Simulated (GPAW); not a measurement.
# Dielectric function and optical constants of PbO2 (Plattnerite), part 2 of 2

Aim: the dielectric function of PbO2 (Plattnerite), and the optical constants that follow from it.

GPAW 26.7.0; DFT, PBE, plane-wave PAW (GPAW data sets), scalar-relativistic, RPA, optical limit.

So far. Step 2 (Ground state): There are states at the Fermi level within the smearing, so the occupations stay smeared and the carriers get a Drude term.

## (4) Dielectric function, RPA

Local fields let the induced charge screen the field inside the cell, which as a rule lowers ε, most along directions where the density is uneven.

This step: DFT, PBE, plane-wave PAW (GPAW data sets), scalar-relativistic, RPA, optical limit (GPAW 26.7.0).

Contents of df.py:

```python
from gpaw.response.df import DielectricFunction

df = DielectricFunction('full.gpw', frequencies={'type': 'nonlinear', 'domega0': 0.03, 'omega2': 8},
                        ecut=80,
                        eta=0.1,
                        nbands=55,
                        rate=0.1,
                        txt='df.txt')
for direction in ['x', 'z']:
    df.get_dielectric_function(xc='RPA', direction=direction, filename=f'df_{direction}.csv')
```

The run is started by

```console
$ OMP_NUM_THREADS=1 python df.py
```

The log of the run:

```text
Using integrator: PointIntegrator
NonLinearFrequencyDescriptor(from 0.000 to 47.253 eV, 458 points)
Nonperiodic BCs:  [False False False]
Using integrator: PointIntegrator
NonLinearFrequencyDescriptor(from 0.000 to 47.253 eV, 458 points)
Nonperiodic BCs:  [False False False]
Using integrator: PointIntegrator

Calculating chi0 body with:
    Ground state adapter containing:
    Number of spins: 1
    Number of kpoints: 768
    Number of irreducible kpoints: 147
    Number of completely occupied states: 22
    Number of partially occupied states: 27

    Linear response parametrization:
    q_c: [0.0, 0.0, 0.0]
    Number of frequency points: 458
    Planewave cutoff: 80.0
    Number of bands: 55
    Number of planewaves: 145
    Broadening (eta): 0.1

Integrating chi0 body.

Symmetries of q_c:
    Direct symmetries (Uq -> q): 8
    Indirect symmetries (TUq -> q): 0
In total 8 allowed symmetries.

147 groups of equivalent kpoints. 80.859375% reduction.

Integral kind: spectral function

Calculating chi0 optical extensions with:
    Ground state adapter containing:
    Number of spins: 1
    Number of kpoints: 768
    Number of irreducible kpoints: 147
    Number of completely occupied states: 22
    Number of partially occupied states: 27

    Linear response parametrization:
    Number of frequency points: 458
    Planewave cutoff: 80.0
    Number of bands: 55
    Number of planewaves: 145
    Broadening (eta): 0.1
Integrating chi0 head and wings.

Symmetries of q_c:
    Direct symmetries (Uq -> q): 8
    Indirect symmetries (TUq -> q): 0
In total 8 allowed symmetries.

147 groups of equivalent kpoints. 80.859375% reduction.

Integral kind: spectral function wings

Calculating drude chi0 with:
    Number of frequency points:458
    Plasma frequency decay rate: 0.1 eV

    Ground state adapter containing:
    Number of spins: 1
    Number of kpoints: 768
    Number of irreducible kpoints: 147
    Number of completely occupied states: 22
    Number of partially occupied states: 27

Symmetries of q_c:
    Direct symmetries (Uq -> q): 8
    Indirect symmetries (TUq -> q): 0
In total 8 allowed symmetries.

147 groups of equivalent kpoints. 80.859375% reduction.

Integral kind: intraband
Plasma frequency:
[[0.91-0.j 0.  -0.j 0.  +0.j]
 [0.  -0.j 0.91-0.j 0.  +0.j]
 [0.  +0.j 0.  +0.j 1.02+0.j]]
```

It took 81 s on 1 thread of Intel Xeon Platinum 8375C at 2.90GHz (Ice Lake), shared host; peak memory 0.69 GiB.

Some rows of df_x.csv (energy; Re and Im without local fields; Re and Im with them):

```text
0.000000, 94.754691, -0.000000, 94.514943, -0.000000
0.555532, 6.654060, 2.537959, 6.326796, 2.459690
1.143969, 6.227515, 2.912289, 5.995577, 2.721731
1.768324, 4.650098, 2.853162, 4.422462, 2.744049
2.431988, 5.310635, 2.352340, 5.091218, 2.315538
3.138794, 5.672759, 2.518644, 5.385359, 2.466834
3.893091, 5.794473, 5.218179, 5.490907, 4.931773
4.699832, 1.648324, 5.311348, 1.809284, 5.101801
5.564682, 2.117914, 2.734147, 2.086779, 2.611834
6.494155, 2.515474, 2.531468, 2.494493, 2.418549
7.495775, 2.937103, 3.521034, 3.179312, 3.503007
8.578281, 0.830498, 3.517262, 0.573287, 3.546730
9.751884, 1.160985, 2.120868, 0.890263, 2.079058
11.028587, 1.074791, 2.054364, 0.856617, 1.984637
12.422601, 2.003571, 2.495651, 1.615825, 2.025239
13.950874, 0.010592, 2.817559, 0.173652, 2.460110
15.633783, 0.061098, 1.847536, 0.020432, 1.622239
17.496047, -0.008401, 1.130384, 0.201202, 0.976613
19.567954, 0.231467, 0.815426, 0.372102, 0.778505
21.887015, 0.388729, 1.014864, 0.550053, 0.900018
24.500258, 0.393177, 0.740327, 0.436293, 0.626808
```

The Im ε has structure finer than the step of the table below, so its rows give means over 1 eV, whole bins alone (the curve runs from 0.305 to 25.0 eV). Peaks (eV: height): E ∥ x 0.7: 4.12, 1.5: 4.07, 2.2: 3.05, 4.2: 6.40, 8.0: 4.69, 13.8: 2.67; E ∥ z 2.2: 4.40, 2.7: 4.49, 4.2: 4.99, 5.5: 5.50, 5.9: 4.44, 7.5: 10.0, 8.3: 6.17.

Sum at mesh points, not converged in k. The Im ε by photon energy; means over each step:

| photon energy (eV) | E ∥ x | E ∥ z |
| --- | --- | --- |
| 1 | 3.12 | 2.35 |
| 2 | 2.85 | 3.33 |
| 3 | 2.70 | 3.82 |
| 4 | 5.23 | 4.56 |
| 5 | 4.00 | 4.48 |
| 6 | 2.70 | 3.74 |
| 7 | 2.95 | 7.20 |
| 8 | 4.07 | 6.30 |
| 9 | 2.79 | 3.50 |
| 10 | 2.16 | 1.82 |
| 11 | 1.94 | 1.89 |
| 12 | 1.84 | 2.39 |
| 13 | 2.40 | 1.75 |
| 14 | 2.36 | 1.68 |
| 15 | 1.85 | 1.57 |
| 16 | 1.52 | 1.62 |
| 17 | 1.19 | 1.33 |
| 18 | 0.977 | 0.963 |
| 19 | 0.891 | 0.763 |
| 20 | 0.773 | 0.565 |
| 21 | 0.717 | 0.621 |
| 22 | 0.854 | 0.741 |
| 23 | 0.885 | 0.755 |
| 24 | 0.721 | 0.604 |

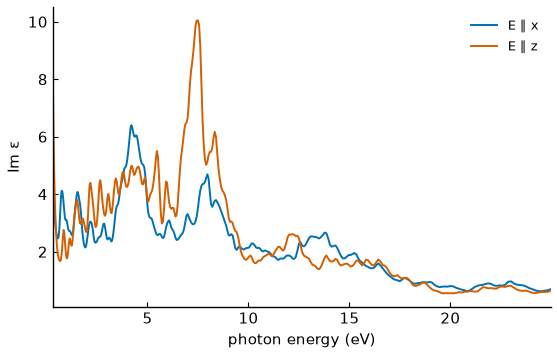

Im ε, plotted against photon energy.

Values under 1 per cm are given as 1; sum at mesh points, not converged in k. Table of absorption coefficient by photon energy:

| photon energy (eV) | E ∥ x (1/cm) | E ∥ z (1/cm) |
| --- | --- | --- |
| 2.5 | 1.3e5 | 1.5e5 |
| 5.0 | 6.2e5 | 4.6e5 |
| 7.5 | 6.7e5 | 1.6e6 |
| 10.0 | 8.3e5 | 1.0e6 |
| 12.5 | 9.9e5 | 1.5e6 |
| 15.0 | 1.4e6 | 1.2e6 |
| 17.5 | 1.1e6 | 1.4e6 |
| 20.0 | 1.0e6 | 8.3e5 |
| 22.5 | 1.1e6 | 1.1e6 |

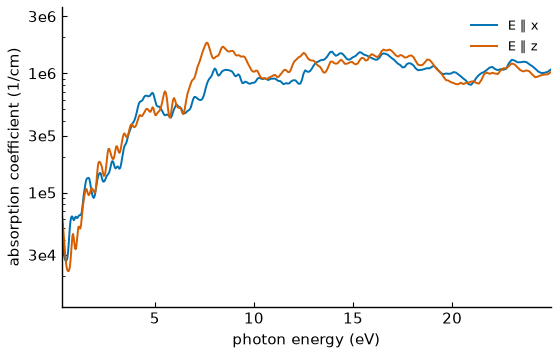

Absorption coefficient, plotted against photon energy.

The loss function −Im 1/ε at q → 0 has structure finer than the step of the table below, so its rows give means over 1 eV, whole bins alone (the curve runs from 0.305 to 25.0 eV). Peaks (eV: height): E ∥ x 9.3: 0.450, 19.3: 1.11, 24.2: 1.18; E ∥ z 10.3: 0.622, 19.6: 1.68, 24.0: 1.25.

Sum at mesh points, not converged in k. Loss function −Im 1/ε at q → 0 against energy loss; means over each step:

```csv
energy loss (eV),E ∥ x,E ∥ z
1,0.0630,0.0429
2,0.0834,0.0605
3,0.0715,0.0753
4,0.0983,0.0971
5,0.225,0.124
6,0.216,0.133
7,0.181,0.0912
8,0.210,0.160
9,0.356,0.248
10,0.392,0.515
11,0.425,0.494
12,0.373,0.398
13,0.339,0.579
14,0.414,0.575
15,0.532,0.617
16,0.653,0.610
17,0.849,0.752
18,0.970,1.04
19,1.01,1.33
20,1.03,1.42
21,0.863,1.03
22,0.829,0.944
23,0.879,1.07
24,1.11,1.18
```

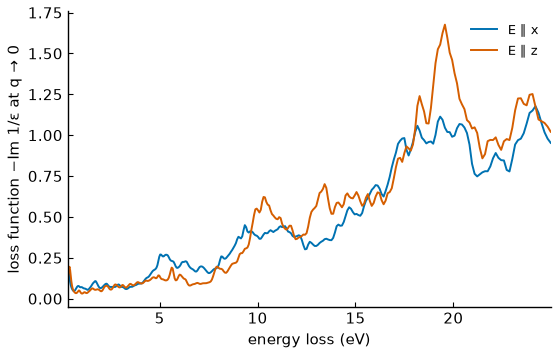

Loss function −Im 1/ε at q → 0 against energy loss.

The reflectivity at normal incidence has structure finer than the step of the table below, so its rows give means over 2 eV, whole bins alone (the curve runs from 0.305 to 25.0 eV). Peaks (eV: height): E ∥ x 0.7: 24.7, 1.5: 23.1, 4.2: 28.0, 8.0: 25.3, 14.0: 20.3, 15.4: 19.4, 16.7: 19.2; E ∥ z 2.1: 25.4, 5.5: 25.4, 7.7: 45.7, 8.5: 41.4, 12.6: 25.2, 17.0: 22.9.

Sum at mesh points, not converged in k. Table of reflectivity at normal incidence by photon energy; means over each step:

```
photon energy (eV)  E ∥ x (%)  E ∥ z (%)
                 2       19.4       23.0
                 4       24.2       22.9
                 6       15.0       22.0
                 8       20.6       37.6
                10       14.3       25.7
                12       11.1       18.0
                14       17.2       15.6
                16       17.4       17.1
                18       12.5       19.0
                20       8.16       10.7
                22       6.22       6.58
```

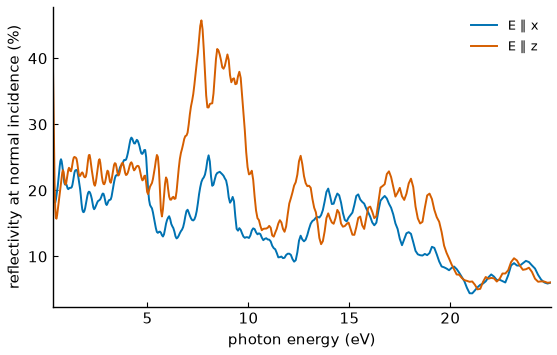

Reflectivity at normal incidence against photon energy.

The Im ε, E ∥ x has structure finer than the step of the table below, so its rows give means over 1 eV, whole bins alone (the curve runs from 0.305 to 25.0 eV). Peaks (eV: height): without local fields 0.7: 4.23, 1.5: 4.19, 4.2: 6.94, 7.7: 4.13, 13.8: 3.12; with local fields 0.7: 4.12, 1.5: 4.07, 2.2: 3.05, 4.2: 6.40, 8.0: 4.69, 13.8: 2.67.

Sum at mesh points, not converged in k. Im ε, E ∥ x against photon energy; means over each step:

```csv
photon energy (eV),without local fields,with local fields
1,3.24,3.12
2,2.91,2.85
3,2.78,2.70
4,5.62,5.23
5,4.13,4.00
6,2.81,2.70
7,3.05,2.95
8,3.80,4.07
9,2.77,2.79
10,2.23,2.16
11,2.05,1.94
12,2.07,1.84
13,2.90,2.40
14,2.73,2.36
15,2.10,1.85
16,1.85,1.52
17,1.36,1.19
18,1.10,0.977
19,0.921,0.891
20,0.783,0.773
21,0.770,0.717
22,0.955,0.854
23,0.922,0.885
24,0.734,0.721
```

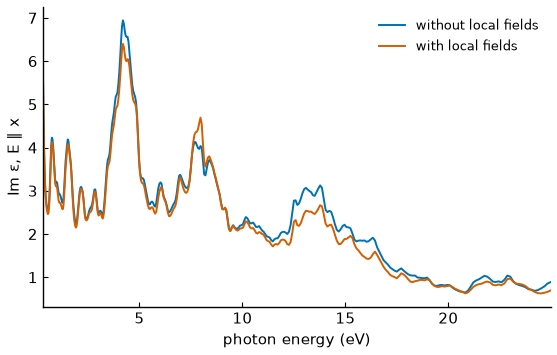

Im ε, E ∥ x against photon energy.

At chosen wavelengths:

```csv
wavelength (nm),n x,k x,R (%) x,1/α x,n z,k z,R (%) z,1/α z
1550,2.60,0.770,23.2,160 nm,2.76,0.435,22.9,283 nm
1064,2.51,0.539,20.4,157 nm,2.77,0.437,23.1,194 nm
800,2.49,0.818,22.5,78 nm,2.68,0.682,23.5,93 nm
532,2.25,0.564,17.3,75 nm,2.49,0.692,21.3,61 nm
308,2.56,1.048,25.6,23 nm,2.45,0.879,22.7,28 nm
248,1.52,1.191,21.8,17 nm,2.11,0.909,19.7,22 nm
193,1.68,0.723,12.8,21 nm,2.33,0.701,19.5,22 nm
```

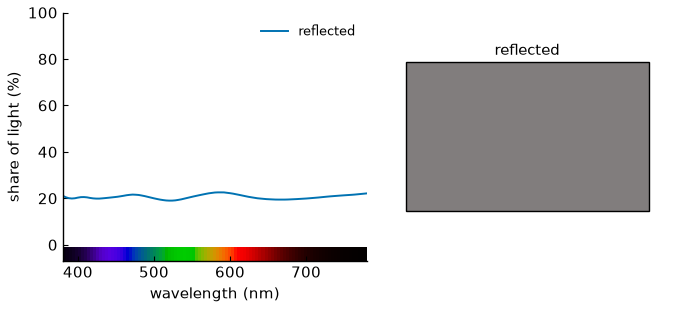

Light reflected across the visible range, with the colour that it makes of daylight (sRGB).

A polished face would reflect 21 % of daylight and look grey (CIE x = 0.318, y = 0.328 under D65).

## (5) Outcome

In words: At this level (PBE, RPA) PbO2 is a metal. The mesh is too coarse to trust the carriers' weight, the reflectivity or the colour to better than tens of per cent. A polished face would reflect 21 % of daylight and look grey (CIE x = 0.318, y = 0.328 under D65). The carriers' damping of 0.1 eV is typed, not computed; it shapes the response at the lowest energies. Spin-orbit coupling is left out although heavy atoms are present. The curves end at 25 eV, about where the summed bands run out. In this version of GPAW the matrix elements of the optical limit are incomplete, which can lower ε − 1 by up to a tenth where first-row anions or d states rule, and shift it by more in d metals. GPAW's carrier term has the form −ωp²/(ω + i·rate)², which damps like twice the rate and fails at low energy, so the curves leave the lowest energies out. The sum runs over mesh points 0.16 Å⁻¹ apart with no interpolation, so peaks are partly noise of the mesh, and the Drude plasma energy, a sum over the Fermi surface, isn't converged.

[Machine, clock and banner lines and Python warnings are left out of the logs.]

[Logs are printed without paths, hosts, clocks, repeated set-up lines and the standing remarks that a program may print on its own settings, such as how far it seeks lower states.]

[Hosts, paths, dates, database ids (printed as entryN), source tags and the programs' standing remarks are cut or masked in the printed files.]
